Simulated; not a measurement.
# Band structure of ZrSe₂

ZrSe₂ in the trigonal space group P3̄m1, with a = 3.729 Å and c = 6.140 Å. The plot shows bands computed with PBEsol (a plane-wave cutoff of 420 eV and 12 × 12 × 6 k-points). Dots are the computed points. Zero is the top of the valence band.

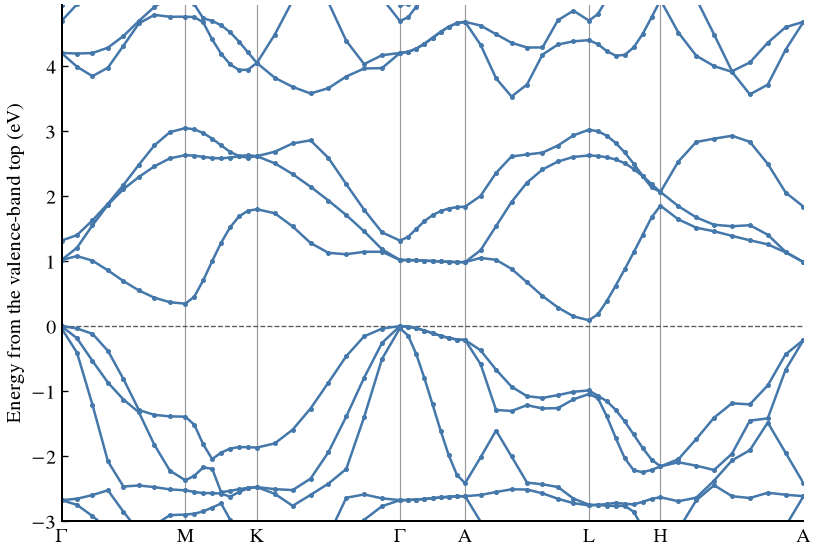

## Read from the plot

1. Where on the path does the valence band peak?
2. Where does the lowest empty state lie?
3. Is the gap on this path direct, and how large is it?

## Answers

1. At Γ.
2. At L.
3. Indirect, 0.09 eV; the smallest vertical gap is 1.02 eV.

The run leaves out spin–orbit coupling, which splits some of these bands by up to a few tenths of an eV.

Wall times of the underlying runs (PBEsol, ZrSe2, 3 atoms, k-mesh 12×12×6, cutoff 420 eV), all on 4 threads of Arm Neoverse V1, shared host:

| run | dense mesh | wall time |
| --- | --- | --- |
| SCF | – | 3.4 s |
| SCF, dense-mesh levels and bands, from a saved state | 18×18×8 | 7.7 s |
